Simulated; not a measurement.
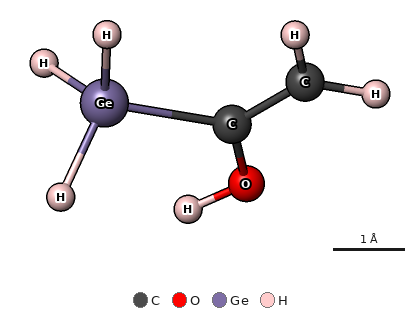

Figure 1. The structure as given in the input (ball-and-stick view, seen at a tilt). Sticks mark near contacts.

Molecular dynamics of C2H6GeO (part 1 of 2)

The run: molecular dynamics of C2H6GeO, SMILES C=[C](O)[GeH3]. Method and program: RKS revPBE-d3bjatm/6-31G*.

The geometry comes from this level: PBE0-D4/def2-TZVP.

Input file:
```yaml
crystal:
  periodic: [false, false, false]
  atoms:
    - {symbol: C, position_ang: [-0.989068, 1.132257, -0.638749]}
    - {symbol: C, position_ang: [-0.019638, 0.225431, -0.563749]}
    - {symbol: O, position_ang: [0.728208, -0.050802, -1.671956]}
    - {symbol: Ge, position_ang: [0.356438, -0.722673, 1.103081]}
    - {symbol: H, position_ang: [-1.196391, 1.656941, -1.565694]}
    - {symbol: H, position_ang: [-1.591513, 1.363990, 0.228188]}
    - {symbol: H, position_ang: [1.389653, -0.717827, -1.478382]}
    - {symbol: H, position_ang: [0.195808, -2.238257, 0.879651]}
    - {symbol: H, position_ang: [-0.606729, -0.235328, 2.189192]}
    - {symbol: H, position_ang: [1.816433, -0.464834, 1.521219]}
basis:
  gaussian: {orbitals: "6-31G*"}
hamiltonian: {xc: {name: revPBE}, dispersion: d3bjatm}
md: {timestep: 1 fs, n_steps: 30, ensemble: nvt_langevin, temperature: 1000, initial_velocities: maxwell_boltzmann, friction: 0.01, seed: 954}
```

Run as:
```bash
dft run in.yaml --threads 4 --pin off --events-out ev --progress --plain --max-ram 10444MiB
```

Log:
```
Functional definition: revPBE
  name "revPBE"
  cite "Zhang & Yang, Phys. Rev. Lett. 80, 890 (1998) doi:10.1103/PhysRevLett.80.890"
  cite "Perdew, Burke & Ernzerhof, Phys. Rev. Lett. 77, 3865 (1996) doi:10.1103/PhysRevLett.77.3865"
  parameter kappa = 1.245
  parameter beta = 0.06672455060314922
  exchange = pbe_x(kappa = kappa, mu = beta*pi^2/3)
  correlation = pbe_c(beta = beta)
1096 factors; their error is unknown
mean field evaluation 1: about -60715.8668 eV, gradient 5.6e1 eV
mean field evaluation 2: about -60702.6391 eV, gradient 9.2e1 eV
mean field evaluation 4: about -60722.3897 eV, gradient 4.5e0 eV
mean field evaluation 8: about -60722.4391 eV, gradient 2.1e-1 eV
mean field evaluation 16: about -60722.3884 eV, gradient 1.2e-4 eV
mean field -60722.38835839 eV, -2231.5066130576 hartree, gradient 1.8e-5 eV, S^2 0.000000; 0 other end points of the search recorded, 0 dependent functions left out
the calculation of the forces begins
reference -60722.38840281 eV, -2231.5066146900 hartree; 29, 29 occupied and 63, 63 virtual orbitals, 1096 factors
md step     0: t =     0.00 fs  T =   900.0 K  F+E_penalty+E_count = -60722.86136588 eV  E_kin = 1.163340 eV  (28 SCF iters)
these checks for a lower state are left out or cut short: starts, cluster_reference, orbital_swaps, neighbouring_geometries, increment
1096 factors; their error is unknown
mean field -60722.22703085 eV, -2231.5006843801 hartree, gradient 2.3e-5 eV, S^2 0.000000; 0 other end points of the search recorded, 0 dependent functions left out
the calculation of the forces begins
reference -60722.22707542 eV, -2231.5006860179 hartree; 29, 29 occupied and 63, 63 virtual orbitals, 1096 factors
md step     1: t =     1.00 fs  T =   875.7 K  F+E_penalty+E_count = -60722.70146700 eV  E_kin = 1.131975 eV  (31 SCF iters, 3 dispersion substeps)
[... from here on the SCF iterations and repeated set-up lines of each step are left out, up to the last step ...]
md step     2: t =     2.00 fs  T =   704.0 K  F+E_penalty+E_count = -60722.49038767 eV  E_kin = 0.909991 eV  (31 SCF iters, 3 dispersion substeps)
md step     3: t =     3.00 fs  T =   729.1 K  F+E_penalty+E_count = -60722.43870625 eV  E_kin = 0.942414 eV  (31 SCF iters, 3 dispersion substeps)
md step     4: t =     4.00 fs  T =   720.8 K  F+E_penalty+E_count = -60722.46536407 eV  E_kin = 0.931651 eV  (31 SCF iters, 3 dispersion substeps)
md step     5: t =     5.00 fs  T =   672.9 K  F+E_penalty+E_count = -60722.40054056 eV  E_kin = 0.869824 eV  (33 SCF iters, 3 dispersion substeps)
md step     6: t =     6.00 fs  T =   638.6 K  F+E_penalty+E_count = -60722.26148589 eV  E_kin = 0.825486 eV  (33 SCF iters, 3 dispersion substeps)
md step     7: t =     7.00 fs  T =   663.5 K  F+E_penalty+E_count = -60722.15096329 eV  E_kin = 0.857607 eV  (33 SCF iters, 3 dispersion substeps)
md step     8: t =     8.00 fs  T =   654.0 K  F+E_penalty+E_count = -60722.11848656 eV  E_kin = 0.845412 eV  (33 SCF iters, 3 dispersion substeps)
md step     9: t =     9.00 fs  T =   707.5 K  F+E_penalty+E_count = -60722.15490379 eV  E_kin = 0.914546 eV  (33 SCF iters, 3 dispersion substeps)
md step    10: t =    10.00 fs  T =   725.7 K  F+E_penalty+E_count = -60722.18598298 eV  E_kin = 0.938008 eV  (32 SCF iters, 3 dispersion substeps)
md step    11: t =    11.00 fs  T =   786.3 K  F+E_penalty+E_count = -60722.16994105 eV  E_kin = 1.016317 eV  (32 SCF iters, 3 dispersion substeps)
md step    12: t =    12.00 fs  T =   793.3 K  F+E_penalty+E_count = -60722.12951411 eV  E_kin = 1.025362 eV  (32 SCF iters, 3 dispersion substeps)
md step    13: t =    13.00 fs  T =   692.5 K  F+E_penalty+E_count = -60722.11634495 eV  E_kin = 0.895128 eV  (31 SCF iters, 3 dispersion substeps)
md step    14: t =    14.00 fs  T =   783.2 K  F+E_penalty+E_count = -60722.17666183 eV  E_kin = 1.012315 eV  (32 SCF iters, 3 dispersion substeps)
md step    15: t =    15.00 fs  T =   809.9 K  F+E_penalty+E_count = -60722.19971590 eV  E_kin = 1.046824 eV  (32 SCF iters, 3 dispersion substeps)
md step    16: t =    16.00 fs  T =   781.4 K  F+E_penalty+E_count = -60722.12326891 eV  E_kin = 1.009985 eV  (31 SCF iters, 3 dispersion substeps)
md step    17: t =    17.00 fs  T =   679.1 K  F+E_penalty+E_count = -60722.03983122 eV  E_kin = 0.877817 eV  (29 SCF iters, 3 dispersion substeps)
md step    18: t =    18.00 fs  T =   660.1 K  F+E_penalty+E_count = -60722.05899327 eV  E_kin = 0.853227 eV  (30 SCF iters, 3 dispersion substeps)
md step    19: t =    19.00 fs  T =   643.7 K  F+E_penalty+E_count = -60722.14142362 eV  E_kin = 0.832064 eV  (30 SCF iters, 3 dispersion substeps)
md step    20: t =    20.00 fs  T =   695.6 K  F+E_penalty+E_count = -60722.22399293 eV  E_kin = 0.899189 eV  (30 SCF iters, 3 dispersion substeps)
md step    21: t =    21.00 fs  T =   818.6 K  F+E_penalty+E_count = -60722.40728126 eV  E_kin = 1.058082 eV  (30 SCF iters, 3 dispersion substeps)
md step    22: t =    22.00 fs  T =   832.9 K  F+E_penalty+E_count = -60722.58581012 eV  E_kin = 1.076554 eV  (30 SCF iters, 3 dispersion substeps)
md step    23: t =    23.00 fs  T =   842.9 K  F+E_penalty+E_count = -60722.58285824 eV  E_kin = 1.089560 eV  (30 SCF iters, 3 dispersion substeps)
md step    24: t =    24.00 fs  T =   766.9 K  F+E_penalty+E_count = -60722.51076748 eV  E_kin = 0.991325 eV  (30 SCF iters, 3 dispersion substeps)
md step    25: t =    25.00 fs  T =   747.3 K  F+E_penalty+E_count = -60722.51002017 eV  E_kin = 0.965920 eV  (31 SCF iters, 3 dispersion substeps)
md step    26: t =    26.00 fs  T =   768.4 K  F+E_penalty+E_count = -60722.52144714 eV  E_kin = 0.993255 eV  (31 SCF iters, 3 dispersion substeps)
md step    27: t =    27.00 fs  T =   693.4 K  F+E_penalty+E_count = -60722.47320214 eV  E_kin = 0.896235 eV  (31 SCF iters, 3 dispersion substeps)
md step    28: t =    28.00 fs  T =   650.1 K  F+E_penalty+E_count = -60722.36092728 eV  E_kin = 0.840269 eV  (31 SCF iters, 3 dispersion substeps)
md step    29: t =    29.00 fs  T =   558.7 K  F+E_penalty+E_count = -60722.22822450 eV  E_kin = 0.722181 eV  (31 SCF iters, 3 dispersion substeps)
these checks for a lower state are left out or cut short: starts, cluster_reference, orbital_swaps, neighbouring_geometries, increment
1096 factors; their error is unknown
mean field -60721.74402350 eV, -2231.4829341873 hartree, gradient 2.7e-5 eV, S^2 0.000000; 0 other end points of the search recorded, 0 dependent functions left out
the calculation of the forces begins
reference -60721.74406892 eV, -2231.4829358565 hartree; 29, 29 occupied and 63, 63 virtual orbitals, 1096 factors
1096 factors; their error is unknown
mean field evaluation 256: about -60721.7913 eV, gradient 1.9e0 eV
mean field -60721.74402350 eV, -2231.4829341873 hartree, gradient 2.8e-5 eV, S^2 0.000000; 1 other end points of the search recorded, 0 dependent functions left out
the calculation of the forces begins
reference -60721.74406892 eV, -2231.4829358565 hartree; 29, 29 occupied and 63, 63 virtual orbitals, 1096 factors
md step    30: t =    30.00 fs  T =   586.6 K  F+E_penalty+E_count = -60722.20985449 eV  E_kin = 0.758294 eV  (31 SCF iters, 3 dispersion substeps)
```

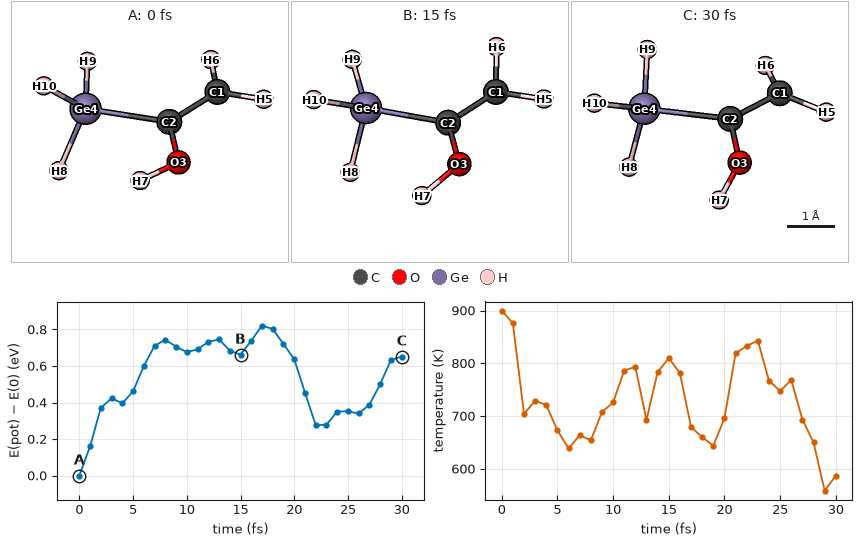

Figure 2. Frames of the molecular dynamics (ball-and-stick, seen at a tilt) above the curves, on which the letters mark them. The trajectory kept here has 31 frames over 30 fs. The temperature starts at 900 K, ranges from 559 to 900 K and averages 721 K over the second half. The potential energy ends 0.652 eV above its first value. After an unweighted best fit of the last frame on the first, the root-mean-square displacement is 0.25 Å.

```
Total energy: -60722.20989991 eV, -2231.5000548294 hartree
Atom 0 at    -0.919683     1.105062    -0.773276 Å, force    -1.313761    -0.278198     0.500013 eV/Å
Atom 1 at     0.178912     0.382662    -0.548581 Å, force     1.094081    -1.821739    -0.508275 eV/Å
Atom 2 at     1.105734     0.241990    -1.593072 Å, force    -0.543043     3.487351     0.535969 eV/Å
Atom 3 at     0.416288    -0.757162     1.090456 Å, force    -0.053946     1.329982     0.631078 eV/Å
Atom 4 at    -1.043108     1.490933    -1.839914 Å, force    -0.466008    -0.119761     1.541981 eV/Å
Atom 5 at    -1.675152     0.970407     0.096985 Å, force     0.689671     1.155173    -1.774682 eV/Å
Atom 6 at     1.371127    -0.621942    -1.798620 Å, force     0.539709    -2.753836     0.003980 eV/Å
Atom 7 at     0.111822    -2.193688     0.689423 Å, force    -0.116125    -0.607278    -0.114393 eV/Å
Atom 8 at    -0.721652    -0.243464     2.179587 Å, force     1.018689    -0.453680    -0.705376 eV/Å
Atom 9 at     1.948330    -0.720677     1.601430 Å, force    -0.849268     0.061987    -0.110295 eV/Å
Dipole moment:    -0.015332    -0.319155    -0.031387 e Å
```

Trajectory as extended XYZ (Å, eV, eV/Å), 31 frames, from step=0 to step=30:
```
10
Properties=species:S:1:pos:R:3:forces:R:3 step=0 time_fs=0.0 energy=-60722.86137 temperature=900.0
C    -0.9891    1.1323   -0.6387   -0.6671   0.5967   0.0233
C    -0.0196    0.2254   -0.5637    0.4616  -0.5763   0.4362
O     0.7282   -0.0508   -1.6720   -0.0805   0.4073  -0.9329
Ge    0.3564   -0.7227    1.1031   -0.0175   0.0203  -0.0095
H    -1.1964    1.6569   -1.5657   -0.0900   0.1945  -0.3084
H    -1.5915    1.3640    0.2282   -0.2392   0.1177   0.2713
H     1.3897   -0.7178   -1.4784    0.5514  -0.5797   0.2279
H     0.1958   -2.2383    0.8797   -0.0210  -0.2878  -0.0206
H    -0.6067   -0.2353    2.1892   -0.1690   0.0757   0.2172
H     1.8164   -0.4648    1.5212    0.2715   0.0317   0.0955
10
Properties=species:S:1:pos:R:3:forces:R:3 step=1 time_fs=1.0 energy=-60722.70147 temperature=875.7
C    -1.0026    1.1315   -0.6368    0.7240  -0.9693   1.0195
C    -0.0219    0.2234   -0.5569    0.5899  -0.4109  -0.0326
O     0.7437   -0.0441   -1.6705   -1.2703   1.4533  -0.8829
Ge    0.3542   -0.7213    1.1017    0.1236  -0.7855  -0.7261
H    -1.1833    1.6172   -1.5376   -0.5720   1.1723  -1.7990
H    -1.5412    1.3521    0.2503   -0.8159   0.4008   0.7546
H     1.3966   -0.7034   -1.5242    1.2277  -1.3949   0.6005
H     0.2036   -2.2549    0.8530   -0.0211   0.0247   0.0225
H    -0.5673   -0.2771    2.1763   -0.7814   0.3618   0.8353
H     1.7848   -0.4981    1.5300    0.7955   0.1478   0.2080
10
Properties=species:S:1:pos:R:3:forces:R:3 step=2 time_fs=2.0 energy=-60722.49039 temperature=704.0
C    -1.0150    1.1311   -0.6335    1.5915  -2.0231   1.8672
C    -0.0235    0.2227   -0.5505    0.7217  -0.2754  -0.4339
O     0.7596   -0.0349   -1.6697   -1.6515   1.6893  -0.6375
Ge    0.3519   -0.7196    1.1002    0.2633  -1.4354  -1.3278
H    -1.1720    1.5889   -1.5258   -0.8902   1.8096  -2.7561
H    -1.5000    1.3437    0.2793   -1.0835   0.5754   0.8416
H     1.4187   -0.6962   -1.5631    1.1422  -1.4296   0.7299
H     0.2081   -2.2697    0.8260   -0.0235   0.2924   0.0679
H    -0.5354   -0.3158    2.1751   -1.2739   0.5705   1.3549
H     1.7625   -0.5305    1.5381    1.2039   0.2264   0.2939
10
Properties=species:S:1:pos:R:3:forces:R:3 step=3 time_fs=3.0 energy=-60722.43871 temperature=729.1
C    -1.0259    1.1278   -0.6282    1.7879  -2.0175   1.5716
C    -0.0232    0.2228   -0.5440    0.8517  -0.1653  -0.7802
O     0.7749   -0.0243   -1.6698   -1.1348   1.0415  -0.3257
Ge    0.3500   -0.7180    1.0985    0.3206  -1.8089  -1.4828
H    -1.1683    1.5781   -1.5406   -0.8806   1.5970  -2.1466
H    -1.4680    1.3401    0.3144   -1.0872   0.6257   0.5090
H     1.4562   -0.6981   -1.5941    0.2392  -0.6270   0.7308
H     0.2117   -2.2796    0.7952   -0.0331   0.4862   0.1202
H    -0.5153   -0.3459    2.1918   -1.4287   0.6091   1.4944
H     1.7519   -0.5612    1.5530    1.3649   0.2593   0.3092
10
Properties=species:S:1:pos:R:3:forces:R:3 step=4 time_fs=4.0 energy=-60722.46536 temperature=720.8
C    -1.0348    1.1225   -0.6216    1.5848  -1.2961   0.4794
C    -0.0213    0.2229   -0.5372    0.9435  -0.0315  -1.1015
O     0.7892   -0.0133   -1.6709   -0.3262   0.1302  -0.0582
Ge    0.3485   -0.7173    1.0968    0.3621  -1.9141  -1.0613
H    -1.1725    1.5815   -1.5786   -0.6663   0.8184  -0.4412
H    -1.4441    1.3466    0.3522   -0.9280   0.5586  -0.1149
H     1.4993   -0.7075   -1.6192   -0.8859   0.3918   0.7388
H     0.2174   -2.2842    0.7610   -0.0509   0.6028   0.1782
H    -0.5096   -0.3674    2.2261   -1.2014   0.4864   1.1611
H     1.7573   -0.5884    1.5741    1.1683   0.2535   0.2196
10
Properties=species:S:1:pos:R:3:forces:R:3 step=5 time_fs=5.0 energy=-60722.40054 temperature=672.9
C    -1.0411    1.1183   -0.6145    1.2818  -0.4981  -0.3734
C    -0.0182    0.2231   -0.5311    0.9571   0.1503  -1.3753
O     0.8032   -0.0024   -1.6726    0.1687  -0.4609   0.1406
Ge    0.3475   -0.7173    1.0951    0.4103  -1.9038  -0.3018
H    -1.1788    1.5938   -1.6241   -0.4394   0.0675   1.1754
H    -1.4318    1.3653    0.3897   -0.6587   0.3690  -0.9057
H     1.5354   -0.7151   -1.6398   -1.6413   1.0562   0.7877
H     0.2247   -2.2871    0.7258   -0.0673   0.6948   0.2470
H    -0.5150   -0.3813    2.2724   -0.7630   0.2932   0.5401
H     1.7755   -0.6079    1.5948    0.7518   0.2318   0.0653
10
Properties=species:S:1:pos:R:3:forces:R:3 step=6 time_fs=6.0 energy=-60722.26149 temperature=638.6
C    -1.0460    1.1138   -0.6087    1.0732   0.0510  -0.7684
C    -0.0139    0.2237   -0.5265    0.9278   0.3443  -1.6028
O     0.8186    0.0085   -1.6750    0.2080  -0.6200   0.3106
Ge    0.3474   -0.7174    1.0936    0.5446  -1.8814   0.5037
H    -1.1895    1.6041   -1.6591   -0.2740  -0.3970   2.1310
H    -1.4311    1.3885    0.4164   -0.4125   0.1364  -1.5113
H     1.5560   -0.7153   -1.6584   -1.9025   1.2674   0.8548
H     0.2330   -2.2889    0.6920   -0.0845   0.7697   0.3169
H    -0.5238   -0.3919    2.3245   -0.3184   0.1169  -0.1142
H     1.8036   -0.6262    1.6149    0.2384   0.2127  -0.1204
10
Properties=species:S:1:pos:R:3:forces:R:3 step=7 time_fs=7.0 energy=-60722.15096 temperature=663.5
C    -1.0499    1.1089   -0.6051    0.9444   0.3726  -0.9158
C    -0.0088    0.2248   -0.5242    0.8844   0.5343  -1.7848
O     0.8361    0.0203   -1.6776   -0.1656  -0.4062   0.4854
Ge    0.3476   -0.7177    1.0924    0.7587  -1.8310   1.2106
H    -1.2104    1.6079   -1.6752   -0.1250  -0.6316   2.5278
H    -1.4346    1.4143    0.4273   -0.2459  -0.0890  -1.8062
H     1.5574   -0.7088   -1.6732   -1.7137   1.0748   0.9016
H     0.2434   -2.2848    0.6627   -0.1079   0.7696   0.3609
H    -0.5368   -0.4074    2.3758    0.0511  -0.0042  -0.6770
H     1.8380   -0.6453    1.6347   -0.2805   0.2106  -0.3026
10
Properties=species:S:1:pos:R:3:forces:R:3 step=8 time_fs=8.0 energy=-60722.11849 temperature=654.0
C    -1.0528    1.1049   -0.6026    0.9614   0.4575  -1.0089
C    -0.0031    0.2263   -0.5224    0.8127   0.7406  -1.9723
O     0.8554    0.0321   -1.6804   -0.9249   0.1806   0.7113
Ge    0.3479   -0.7180    1.0916    0.9470  -1.7547   1.7745
H    -1.2367    1.6059   -1.6676    0.0029  -0.6915   2.4758
H    -1.4372    1.4409    0.4185   -0.2047  -0.2473  -1.7004
H     1.5414   -0.6985   -1.6820   -1.1115   0.4775   0.9011
H     0.2501   -2.2733    0.6400   -0.1258   0.6840   0.3720
H    -0.5523   -0.4272    2.4221    0.3312  -0.0654  -1.1125
H     1.8705   -0.6624    1.6512   -0.6884   0.2188  -0.4407
10
Properties=species:S:1:pos:R:3:forces:R:3 step=9 time_fs=9.0 energy=-60722.15490 temperature=707.5
C    -1.0545    1.1006   -0.6008    1.1972   0.2697  -1.0959
C     0.0043    0.2289   -0.5212    0.7040   0.9360  -2.1187
O     0.8747    0.0442   -1.6839   -1.9593   1.1250   0.9669
Ge    0.3485   -0.7183    1.0911    1.0985  -1.6464   2.1333
H    -1.2590    1.5982   -1.6348    0.0523  -0.5639   1.9384
H    -1.4373    1.4669    0.3882   -0.3141  -0.2889  -1.1252
H     1.5151   -0.6864   -1.6834   -0.1881  -0.5129   0.8508
H     0.2543   -2.2560    0.6245   -0.1479   0.5185   0.3484
H    -0.5621   -0.4476    2.4565    0.4945  -0.0758  -1.3814
H     1.8947   -0.6803    1.6602   -0.9370   0.2388  -0.5167
10
Properties=species:S:1:pos:R:3:forces:R:3 step=10 time_fs=10.0 energy=-60722.18598 temperature=725.7
C    -1.0551    1.0957   -0.6001    1.6027  -0.1874  -1.0017
C     0.0129    0.2325   -0.5224    0.5741   1.0929  -2.1372
O     0.8932    0.0573   -1.6874   -2.9337   2.1463   1.1923
Ge    0.3496   -0.7189    1.0908    1.2006  -1.4763   2.2818
H    -1.2741    1.5878   -1.5852   -0.0203  -0.2182   0.8726
H    -1.4409    1.4919    0.3445   -0.5080  -0.2290  -0.2314
H     1.4860   -0.6781   -1.6746    0.7426  -1.6213   0.7695
H     0.2581   -2.2345    0.6126   -0.1793   0.2835   0.2978
H    -0.5645   -0.4660    2.4758    0.5640  -0.0598  -1.5100
H     1.9086   -0.7000    1.6598   -1.0429   0.2691  -0.5338
```

The run behind this (10 atoms in its input) took 30 s (wall time) on 4 threads of Arm Neoverse V1. The host was shared, so the time is rough. The program was a development build.
